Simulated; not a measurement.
Run report: SnAu₅, single-point calculation

The run: single-point calculation of SnAu₅ (R32, 6 atoms in the cell). Method and program: DFT r2SCAN, scalar-relativistic, plane waves, PAW, no spin polarisation.

The structure derives from an entry of the Crystallography Open Database. Figures and captions count atoms from 1; the log counts them from 0 in places.

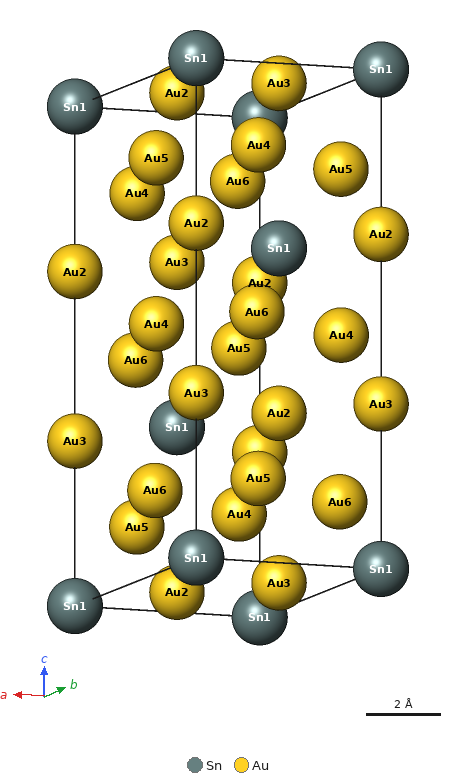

The structure as given in the input (spheres-only view of the cell 3 times as large as that of the calculation, set on its symmetry axes, seen at an oblique angle; atoms are numbered from 1 in the order of the input). An atom can appear more than once, as a periodic image.

Input
```yaml
crystal:
  lattice:
    - [2.566481021, 1.4817585083, 4.8354658698]
    - [-2.566481021, 1.4817585083, 4.8354658698]
    - [0.0, -2.9635170167, 4.8354658698]
  atoms:
    - { symbol: Sn, position: [0.0, 0.0, 0.0] }
    - { symbol: Au, position: [0.6697074938, 0.6697074938, 0.6697074938] }
    - { symbol: Au, position: [0.3302925062, 0.3302925062, 0.3302925062] }
    - { symbol: Au, position: [0.5, 0.1717279641, 0.8282720359] }
    - { symbol: Au, position: [0.8282720359, 0.5, 0.1717279641] }
    - { symbol: Au, position: [0.1717279641, 0.8282720359, 0.5] }
basis:
  ecutwfc: 500
kpoints:
  mp_grid: { grid: [12, 12, 12] }
hamiltonian:
  xc: r2scan
scf:
  occupations: { method: gaussian, width: 0.15 }
output:
  forces: true
  stress: true
  eigenvalues: true
  write_density: true
  write_potential: true
  elf: true
  volumetric_format: npy
```

Machine: 2 threads of Intel Xeon (Granite Rapids), 32 GiB of memory available, shared host.

Command:
```bash
dft run input.yaml --threads 2 --pin off --max-ram 5120MiB --backend cpu --events-out ev --progress --plain --runs-dir out
```

The program's output
```
Engine: dft, x86_64-unknown-linux-gnu
Pseudopotentials: kind: paw
Pseudopotential: Sn, paw, valence charge 14, recommended cutoff 500 eV (meta_gga), Sn.paw
Pseudopotential: Au, paw, valence charge 19, recommended cutoff 500 eV (meta_gga), Au.paw
Functional definition: r2SCAN
  parameter k0 = 0.174
  parameter k1 = 0.065
  parameter a1 = 4.9479
  exchange = r2scan_x(k0 = k0, k1 = k1, a1 = a1)
  correlation = r2scan_c
Crystal: 6 atoms, lattice volume = 110.333 Å³
Basis set: ecut = 500 eV, 2819 PW (Γ), exchange–correlation on 180×180×180 points (64 copies of the dense FFT grid, shifted against one another)
Bands: 66, of which v1, the nominal top of the filled ones, is band 55 counted from 1 (54 counted from 0)
Symmetry: 6 space group operations
Space group: R32 (ITA 155), of the structure as read, at distance tolerance 4.8e-5 Å
k-points: 189 of 1728 (time reversal used)
Non-local potential: Sn, projectors of the file, l = 0: 2, l = 1: 2, l = 2: 2, l = 3: 2
Non-local potential: Au, projectors of the file, l = 0: 3, l = 1: 2, l = 2: 2, l = 3: 1
PAW form: soft (Blöchl's): semilocal exchange-correlation on the pseudo side does not see the compensation charge
PAW frozen core: Sn, regenerated for the run's functional (the file was generated under x = pbe(κ = 0.804, μ = 0.2195149727645171), c = pbe(β = 0.06672455060314922))
PAW frozen core: Au, regenerated for the run's functional (the file was generated under x = pbe(κ = 0.804, μ = 0.2195149727645171), c = pbe(β = 0.06672455060314922))
PAW one-centre angular grid: Sn, 590 points (default); XC on 249 of its mesh's 2787 points in the sphere
PAW one-centre angular grid: Au, 590 points (default); XC on 160 Gauss nodes
Initial density: superposition of atomic densities (neutral atoms: chi_scale 0, normalization atom), corrected by the library's trained network
Initial wavefunctions: pseudopotential atomic-orbital guess
Functional: x = r2scan, c = r2scan; τ floored in thin density (d = 2e-4 eV/Å³)
SCF iter   1: F=—  HF=-71856.268250 eV  |F-HF|=—  |Δ(HF+E_count)|=         —  Δρ=1.42e-2  dr2=2.66e-1  dr2_τ=1.95e-2  ethr=1.77e-3  ⟨swp⟩=6.2  Hψ=44411  notcnv=0  defer=175
preconditioner: auto → Kerker (q_TF=auto, 2.723 Å⁻¹)  [metal: Δε(μ)=0.009 eV  Ē_g=13.021 eV  σ=0.150 eV  W_gap=0.04  n_scr=34 (ndim 8)  ℏωp=29.4 eV  f_vac=0.000  D(μ)=1.65/eV (n_scr^D=8)]
SCF iter   2: F=—  HF=-71856.226505 eV  |F-HF|=—  |Δ(HF+E_count)|=   4.17e-2  Δρ=5.50e-3  dr2=4.15e-2  dr2_τ=6.00e-3  ethr=2.44e-4  ⟨swp⟩=2.5  Hψ=19653  notcnv=0  defer=243
SCF iter   3: F=—  HF=-71856.225417 eV  |F-HF|=—  |Δ(HF+E_count)|=   1.09e-3  Δρ=1.95e-3  dr2=4.56e-3  dr2_τ=1.43e-4  ethr=3.81e-5  ⟨swp⟩=2.0  Hψ=16039  notcnv=0  defer=243
SCF iter   4: F=—  HF=-71856.226340 eV  |F-HF|=—  |Δ(HF+E_count)|=   9.23e-4  Δρ=6.02e-4  dr2=3.12e-4  dr2_τ=2.01e-5  ethr=4.18e-6  ⟨swp⟩=2.2  Hψ=21718  notcnv=0  defer=243
SCF iter   5: F=—  HF=-71856.226458 eV  |F-HF|=—  |Δ(HF+E_count)|=   1.18e-4  Δρ=1.78e-4  dr2=5.17e-5  dr2_τ=2.81e-6  ethr=2.86e-7  ⟨swp⟩=2.2  Hψ=18271  notcnv=0  defer=243
SCF iter   6: F=—  HF=-71856.226617 eV  |F-HF|=—  |Δ(HF+E_count)|=   1.60e-4  Δρ=3.64e-5  dr2=2.06e-6  dr2_τ=6.38e-8  ethr=4.74e-8  ⟨swp⟩=2.0  Hψ=17165  notcnv=0  defer=243
SCF iter   7: F=—  HF=-71856.226619 eV  |F-HF|=—  |Δ(HF+E_count)|=   1.13e-6  Δρ=1.56e-5  dr2=3.44e-7  dr2_τ=2.89e-8  ethr=1.89e-9  ⟨swp⟩=2.0  Hψ=17181  notcnv=0  defer=243
SCF iter   8: F=-71856.226619 eV  HF=-71856.226619 eV  |F-HF|=2.29e-8  |Δ(HF+E_count)|=   8.19e-8  Δρ=5.00e-6  dr2=4.66e-8  dr2_τ=3.30e-9  ethr=9.17e-11  ⟨swp⟩=14.6  Hψ=92022  notcnv=0
SCF 1 converged in 8 iterations: F = -71856.226619 eV  dr2 = 4.66e-8
  greatest PAW one-centre occupation: 1.003 electrons in one spin orbital (limit 2), on the Au atom at site 5 (counted from 0), in its partial waves of l = 0
SCF converged after 8 iterations
Free energy (F): -71856.226619 eV
Harris-Foulkes:  -71856.226619 eV  (|F-HF|=2.29e-8)
Internal energy: -71856.207490 eV  (E = F + TS)
E sigma→0 (E₀):  -71856.217054 eV
Entropy (-TS):   -0.019128 eV (-3.188 meV/atom)
Fermi energy:    18.668802 eV
--- Per-component energies (eV) ---
  E_band       = -1305.064456
  E_kinetic    = 3213.530647
  E_local      = -9829.425977  (includes V_loc(G=0)·N_el)
  E_nonlocal   = 345.845682
  E_hartree    = 4367.362725
  E_xc         = -1464.953779
  E_vxc        = -1638.883982  (∫ρ·V_xc dr)
  E_paw        = -52816.718161  (= ΣΔE_a)
  E_vpaw       = -2242.679731  (= ΣTr[D̂ρ^β])
  E_aug_tail   = 0.003545  (compensation charges beyond the density's cutoff)
  E_vtau       = 111.807148  (kinetic-family band-sum trace: ∫τ·v_τ [+ j·A + Jᵃ·Aᵃ] dr)
  E_ewald      = -15671.705875
  E_core_change = -0.146299  (= ΣΔE_core)
  E_smearing   = -0.019128  (= −TS)
  E_closure    = 0.000000  (closes the sum)
  Σ components = -71856.226619   (vs F -71856.226619, Δ=0.00e0)
--- Forces (eV/Å), atoms counted from 1 ---
  atom   1  Sn     0.00000000    -0.00000000     0.00000000
  atom   2  Au     0.00000000     0.00000000    -0.00069026
  atom   3  Au     0.00000000    -0.00000000     0.00069026
  atom   4  Au     0.00056731    -0.00098260    -0.00000000
  atom   5  Au     0.00056731     0.00098260     0.00000000
  atom   6  Au    -0.00113461    -0.00000000     0.00000000
  max |Σ_I F_I| component: 1.14e-16 eV/Å
--- Stress (GPa, compression-positive) ---
        0.030664      -0.000000       0.000000
       -0.000000       0.030664       0.000000
        0.000000       0.000000      -0.021517
  P = ⅓ Tr σ = 0.0133 GPa (0.133 kbar)
--- Band table (eV; the first three rows and the last of 189) ---
  k-point 0: bands = ["-89.2403", "-89.2358", "-89.1096", "-89.1031", "-89.1031", "-40.1636", "-40.1636", "-40.1227", "-40.1004", "-40.1004", "-40.0796", "-40.0159", "-40.0137", "-40.0137", "-39.9732", "-39.9732", "-39.9714", "-39.9411", "-39.8917", "-39.8917", "-3.9028", "-3.8999", "-3.8999", "-3.8922", "-3.8922", "7.5430", "11.1499", "12.3872", "12.3872", "12.4835", "12.6270", "12.6270", "12.8171", "13.4394", "13.5645", "13.5645", "13.6703", "13.6703", "13.8490", "13.9790", "13.9790", "14.2156", "14.3024", "14.3024", "14.6838", "14.6838", "15.3636", "15.3636", "15.7882", "15.8246", "15.8246", "16.4416", "17.9376", "19.9389", "19.9389", "20.2504", "20.8070", "21.3244", "21.3244", "22.6711", "22.6711", "23.1488", "23.5585", "24.7903", "24.7903", "30.8889"]
  k-point 1: bands = ["-89.2402", "-89.2359", "-89.1095", "-89.1032", "-89.1032", "-40.1644", "-40.1624", "-40.1217", "-40.1010", "-40.0999", "-40.0800", "-40.0213", "-40.0145", "-40.0089", "-39.9763", "-39.9722", "-39.9658", "-39.9406", "-39.8945", "-39.8924", "-3.9025", "-3.9003", "-3.9000", "-3.8927", "-3.8917", "7.6100", "11.1896", "12.2078", "12.3694", "12.3915", "12.5590", "12.7787", "12.9715", "13.2914", "13.4555", "13.5933", "13.6466", "13.7043", "13.8934", "13.9773", "14.0246", "14.1989", "14.3414", "14.4071", "14.6439", "14.6933", "15.1992", "15.3924", "15.7136", "15.8074", "15.8504", "16.7256", "17.9232", "19.3347", "19.6855", "20.3282", "20.6429", "21.4852", "21.8381", "22.3978", "22.4420", "23.0199", "24.0397", "25.2386", "25.5026", "30.1917"]
  k-point 2: bands = ["-89.2400", "-89.2361", "-89.1091", "-89.1034", "-89.1033", "-40.1657", "-40.1597", "-40.1185", "-40.1027", "-40.0988", "-40.0809", "-40.0269", "-40.0162", "-40.0051", "-39.9781", "-39.9700", "-39.9575", "-39.9387", "-39.9026", "-39.8946", "-3.9018", "-3.9014", "-3.9003", "-3.8932", "-3.8912", "7.8063", "11.2768", "11.9292", "12.2293", "12.3505", "12.5342", "12.8961", "13.0396", "13.1125", "13.4338", "13.4934", "13.6173", "13.7503", "13.8992", "14.0173", "14.1382", "14.2548", "14.4189", "14.4756", "14.5810", "14.6966", "15.0187", "15.4325", "15.6488", "15.7800", "15.8903", "17.1267", "17.7030", "18.7382", "19.1521", "20.3757", "20.6227", "21.3205", "21.6047", "21.9065", "22.6651", "23.9718", "25.2309", "26.1994", "26.5754", "29.1406"]
  k-point 188: bands = ["-89.2402", "-89.2358", "-89.1097", "-89.1031", "-89.1031", "-40.1609", "-40.1609", "-40.0980", "-40.0980", "-40.0724", "-40.0694", "-40.0329", "-40.0167", "-40.0167", "-39.9901", "-39.9743", "-39.9743", "-39.9669", "-39.8927", "-39.8927", "-3.9007", "-3.9007", "-3.8998", "-3.8912", "-3.8912", "8.6932", "10.3289", "12.2864", "12.2864", "12.5380", "12.5380", "12.7057", "12.9209", "13.1242", "13.3175", "13.3175", "13.6585", "13.6710", "13.6710", "13.6715", "14.2032", "14.2032", "14.2618", "14.2618", "14.3368", "15.2048", "15.2048", "15.4978", "15.4978", "15.5839", "15.5839", "15.7199", "17.8271", "19.5768", "19.5768", "20.1224", "20.7362", "20.7362", "23.8992", "24.1791", "24.1791", "25.0909", "25.7130", "25.7130", "27.7997", "27.8591"]
```

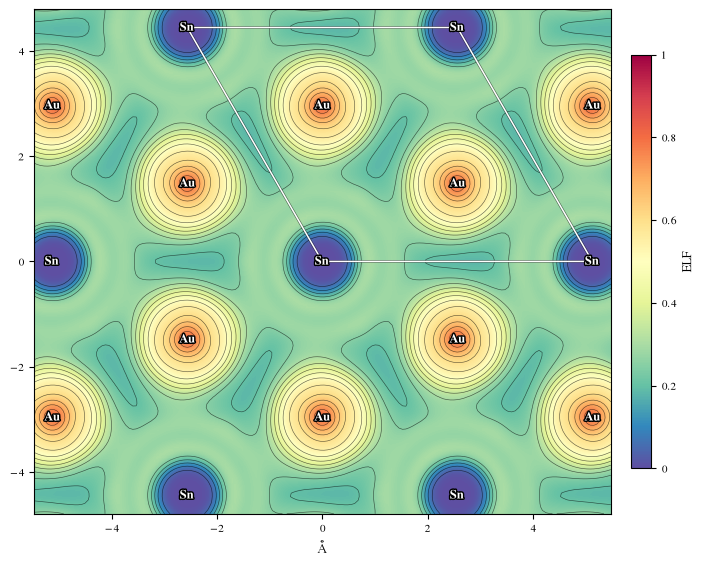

ELF on the (001) plane of the conventional cell. Sn–Au (2.96 Å): the ELF is about 0.30 at the midpoint (no shared electron pair). Au–Au (2.96 Å): the ELF is about 0.20 at the midpoint (no shared electron pair). The strong features right at Au lie inside the PAW spheres (semicore, d or f shells) and say nothing about bonding. The fields are those of the smooth PAW valence density.

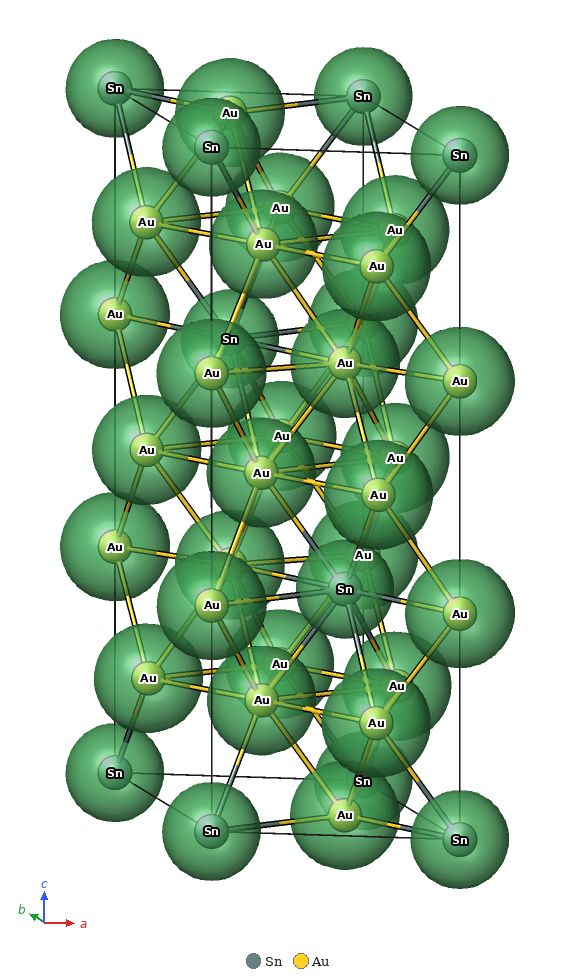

Isosurface of the valence electron density at 0.5 e/Å³ (green), seen slightly off an axis. Sticks mark near contacts. The outline is the cell set on symmetry axes. At this value the density breaks into separate islands; it holds about 85 % of the electrons treated as valence (semicore included). It is pinched off along the Au–Au (2.92 Å), Sn–Au (2.96 Å) and Au–Au (2.96 Å) contacts. On the grid the lowest density along these lines, outside the cores, is 0.26 e/Å³ (Au–Au, 2.92 Å), 0.24 e/Å³ (Sn–Au, 2.96 Å) and 0.24 e/Å³ (Au–Au, 2.96 Å).

Results in brief

| quantity | value |
| --- | --- |
| outcome | converged |
| space group (tolerance 0.01 Å) | R32 (155) |
| electrons treated | 109 |
| free energy | −71856.2266 eV |
| Fermi energy | 18.669 eV |
| gap on the k-point mesh | none (metallic) |
| pressure | 0.01 GPa |
| largest force (length of the vector) | 0.001 eV/Å |
| wall time | 60 s (CPU time 2 min) |
| peak memory | 1.6 GiB |

Remarks

Spin–orbit coupling is left out, which matters for Au.
